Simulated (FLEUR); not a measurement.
## MgB₂: 5 runs along one coordinate

System: MgB₂ (3 atoms in the cell).
Method: Kohn-Sham DFT of a periodic cell, RPBE, all-electron, no spin polarisation (FLEUR MaX-R8.1 (later development tree)).

The 5 runs differ only in the geometry, by an even scaling of the cell at fixed fractional positions. The structure derives from an entry of the Crystallography Open Database.

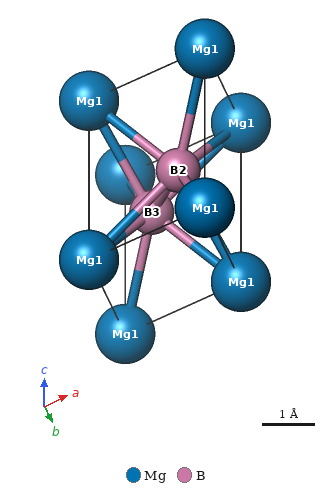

Figure 1. The structure of run 3 (ball-and-stick view of the cell of the calculation, seen at an oblique angle; atoms are numbered from 1 in the order of the input).

### Input of run 3
```
<?xml version="1.0" encoding="UTF-8" standalone="no"?>
<fleurInput fleurInputVersion="0.39">
   <comment>
      MgB2                                                                                                
   </comment>
   <calculationSetup>
      <cutoffs Kmax="4.77" Gmax="14.8" GmaxXC="14.8" numbands="0"/>
      <scfLoop itmax="60" minDistance="0.00001" maxIterBroyd="15" imix="Anderson" alpha="0.05" precondParam="0.0" spinf="2.0" sdNocoIR="T"/>
      <coreElectrons ctail="T" frcor="F" kcrel="0" coretail_lmax="0"/>
      <xcFunctional name="Rpbe" relativisticCorrections="F"/>
      <magnetism jspins="1"/>
      <soc l_soc="F" theta="0.0" phi="0.0" spav="F"/>
      <expertModes spex="0" secvar="F"/>
      <geometryOptimization l_f="F" forcealpha="1.0" forcemix="BFGS" epsdisp="0.00001" epsforce="0.00001"/>
      <ldaU l_linMix="F" mixParam="0.05" spinf="1.0"/>
   </calculationSetup>
   <cell>
      <bzIntegration valenceElectrons="16.0" mode="hist" fermiSmearingEnergy="0.00183747">
         <kPointListSelection listName="default-1"/>
         <!-- k-points included here -->
         <xi:include xmlns:xi="http://www.w3.org/2001/XInclude" href="kpts.xml"> </xi:include>
      </bzIntegration>
      <!-- symmetry operations included here -->
      <xi:include xmlns:xi="http://www.w3.org/2001/XInclude" href="sym.xml"> </xi:include>
      <bulkLattice scale="1.0000000000">
         <bravaisMatrix>
            <row-1>    5.8298050943909994     0.0000000000000000     0.0000000000000000</row-1>
            <row-2>   -2.9149025471954997     5.0487593109017990     0.0000000000000000</row-2>
            <row-3>    0.0000000000000000     0.0000000000000000     6.6575051369658000</row-3>
         </bravaisMatrix>
      </bulkLattice>
   </cell>
   <atomSpecies>
      <species name="Magnesium (Mg)" element="Mg" atomicNumber="12">
         <mtSphere radius="2.66" gridPoints="879" logIncrement="0.013"/>
         <atomicCutoffs lmax="11" lnonsphr="8"/>
         <electronConfig flipSpins="F">
            <coreConfig>(1s1/2)</coreConfig>
            <valenceConfig>(2s1/2) (2p1/2) (2p3/2) (3s1/2)</valenceConfig>
         </electronConfig>
         <energyParameters s="3" p="2" d="3" f="4"/>
         <lo type="SCLO" l="0" n="2" eDeriv="0"/>
         <lo type="HELO" l="1" n="3" eDeriv="0"/>
         <lo type="HELO" l="1" n="3" eDeriv="1"/>
         <lo type="SCLO" l="2" n="3" eDeriv="2"/>
         <lo type="SCLO" l="3" n="4" eDeriv="2"/>
      </species>
      <species name="Boron (B)" element="B" atomicNumber="5">
         <mtSphere radius="1.51" gridPoints="517" logIncrement="0.02"/>
         <atomicCutoffs lmax="8" lnonsphr="6"/>
         <electronConfig flipSpins="F">
            <coreConfig>(1s1/2)</coreConfig>
            <valenceConfig>(2s1/2) (2p1/2) (2p3/2)</valenceConfig>
            <stateOccupation state="(2p1/2)" spinUp="0.166667" spinDown="0.166667"/>
            <stateOccupation state="(2p3/2)" spinUp="0.333333" spinDown="0.333333"/>
         </electronConfig>
         <energyParameters s="2" p="2" d="3" f="4"/>
         <lo type="SCLO" l="0" n="2" eDeriv="2"/>
         <lo type="SCLO" l="1" n="2" eDeriv="2"/>
         <lo type="SCLO" l="2" n="3" eDeriv="2"/>
      </species>
   </atomSpecies>
   <atomGroups>
      <atomGroup species="Magnesium (Mg)">
         <relPos label="                   1">.0000000000 .0000000000 .0000000000</relPos>
         <force calculate="T" relaxXYZ="TTT"/>
      </atomGroup>
      <atomGroup species="Boron (B)">
         <relPos label="                   2">-1.000/3.000 1.000/3.000 1.000/2.000</relPos>
         <relPos label="                   3">1.000/3.000 -1.000/3.000 1.000/2.000</relPos>
         <force calculate="T" relaxXYZ="TTT"/>
      </atomGroup>
   </atomGroups>
   <output dos="F" band="F" slice="F">
      <checks vchk="F" cdinf="F"/>
      <bandDOS minEnergy="-.5*Htr" maxEnergy="0.5*Htr" sigma="0.015" storeEVData="T"/>
      <vacuumDOS vacdos="F" integ="F" star="F" nstars="0" locx1="0.0" locy1="0.0" locx2="0.0" locy2="0.0" nstm="0" tworkf="0.0"/>
      <unfoldingBand unfoldBand="F" supercellX="1" supercellY="1" supercellZ="1"/>
      <plotting iplot="0" polar="F">
         <plot TwoD="T" vec1="  1.0  0.0  0.0" vec2="  0.0  1.0  0.0" vec3="  0.0  0.0  1.0" zero="  0.0  0.0  0.0" file="plot"/>
      </plotting>
      <chargeDensitySlicing numkpt="0" minEigenval="0.0" maxEigenval="0.0" nnne="0" pallst="F"/>
      <specialOutput eonly="F"/>
      <moessbauerParams electricFieldGradient="T" isomerShift="T" coreHyperfine="T" valenceHyperfine="T"/>
      <magneticCircularDichroism mcd="F" energyLo="-10.0" energyUp="0.0"/>
   </output>
  <!-- We include the file relax.xml here to enable relaxations (see documentation) -->
  <xi:include xmlns:xi="http://www.w3.org/2001/XInclude" href="relax.xml"> <xi:fallback/> </xi:include>
</fleurInput>
```

Command:
```bash
inpgen -f crystal.txt -profile fastHighL; fleur_MPI
```

Lattice vectors (Å) and fractional positions of run 3:
```
   3.085000    0.000000    0.000000
  -1.542500    2.671688    0.000000
   0.000000    0.000000    3.523000
Mg  0.000000  0.000000  0.000000
B   0.666667  0.333333  0.500000
B   0.333333  0.666667  0.500000
```

Run 4 has the same physical settings and fractional positions; its lattice vectors (Å) are:
```
   3.125597    0.000000    0.000000
  -1.562798    2.706846    0.000000
   0.000000    0.000000    3.569361
```

### Results, with one run withheld

| run | volume per atom (Å³) | free energy per atom, from the lowest run given (meV) |
| --- | --- | --- |
| 1 | 9.098 | 27.33 |
| 2 | 9.292 | 13.88 |
| 3 | 9.679 | 0.00 |
| 4 | 10.066 | ? |
| 5 | 10.260 | 6.59 |

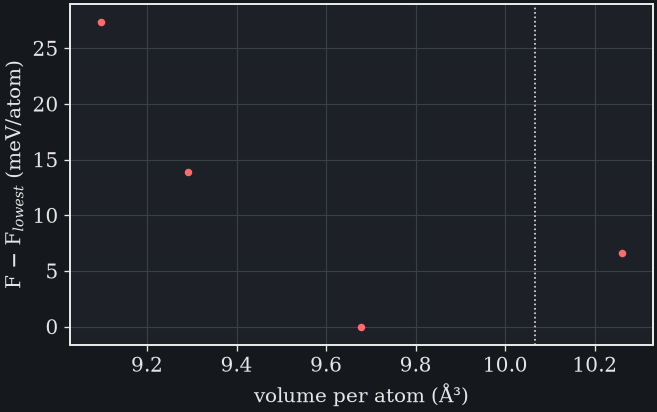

Figure 2. Free energy per atom of the runs given; the dotted line marks run 4.

What should run 4 give?

A quadratic polynomial in V^(−2/3) (the Birch–Murnaghan form), fitted to the 4 runs given, misses them by at most 0.06 meV per atom. With x = V^(−2/3) − 0.22192 Å⁻², it reads F = 2.3952 + 1723 x + 2.1085e+05 x² (meV per atom). At run 4 it gives 1.22 meV per atom, and the run itself gives 1.20. The fit has its minimum at 9.836 Å³ per atom, where V d²F/dV² gives 145 GPa. Cell shape and fractional positions are held, so this is the stiffness under even scaling; the relaxed bulk modulus wasn't computed.

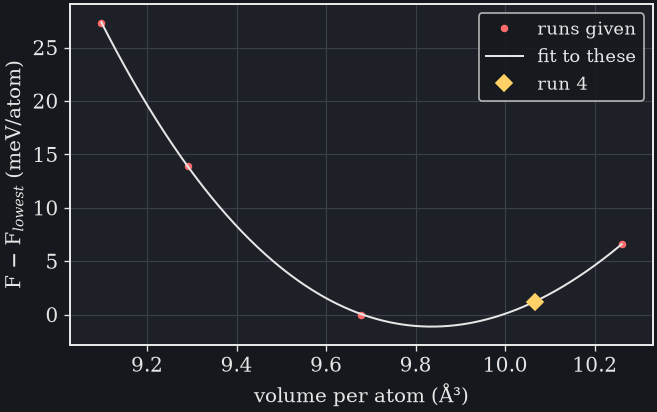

Figure 3. The fit and the withheld run.

### Output (run 4)
```
Welcome to FLEUR        (www.flapw.de)
      MaX-Release 8.1          (www.max-centre.eu)

 ========== k-point set info ==========
 Selected k-point list: default-1
 k-point list type: mesh
 10 x 10 x 8
 Number of k points: 70

 ------------Calculation Setup---------------------------
 Number of MPI-tasks      :            1
 Number of PE/node        :            1
 Number of OMP-threads    :            1
 Most efficient MPI parallelization for:
           1           2           5           7          10          14          35          70
 Additional eigenvalue parallelization possible
 Number of basis functions:          491
 Approximate size of matrices (H+S) per k-point:         0.004 GB
 --------------------------------------------------------

 Iteration:     1   Distance:      14.49781658 me/bohr^3

 Iteration:     2   Distance:      13.42837210 me/bohr^3

 Iteration:     3   Distance:       4.59926965 me/bohr^3

 Iteration:     4   Distance:       4.21462815 me/bohr^3

 Iteration:     5   Distance:       0.66914178 me/bohr^3

 Iteration:     6   Distance:       0.59464352 me/bohr^3

 Iteration:     7   Distance:       0.16992754 me/bohr^3

 Iteration:     8   Distance:       0.22180577 me/bohr^3

 Iteration:     9   Distance:       0.01430666 me/bohr^3

 Iteration:    10   Distance:       0.02337776 me/bohr^3

 Iteration:    11   Distance:       0.00113651 me/bohr^3

 Iteration:    12   Distance:       0.00010311 me/bohr^3

 Iteration:    13   Distance:       0.00007746 me/bohr^3

 Iteration:    14   Distance:       0.00000666 me/bohr^3

 ********************************************************************
 Run finished successfully
 Stop message:
   all done
 ********************************************************************
```

Cost: 5 timed runs behind this (RPBE equation of state; inputs of 3 atoms) took 53 to 62 s of wall time each (median 57 s), on one thread of Arm Neoverse V1. The hosts were shared with other jobs.
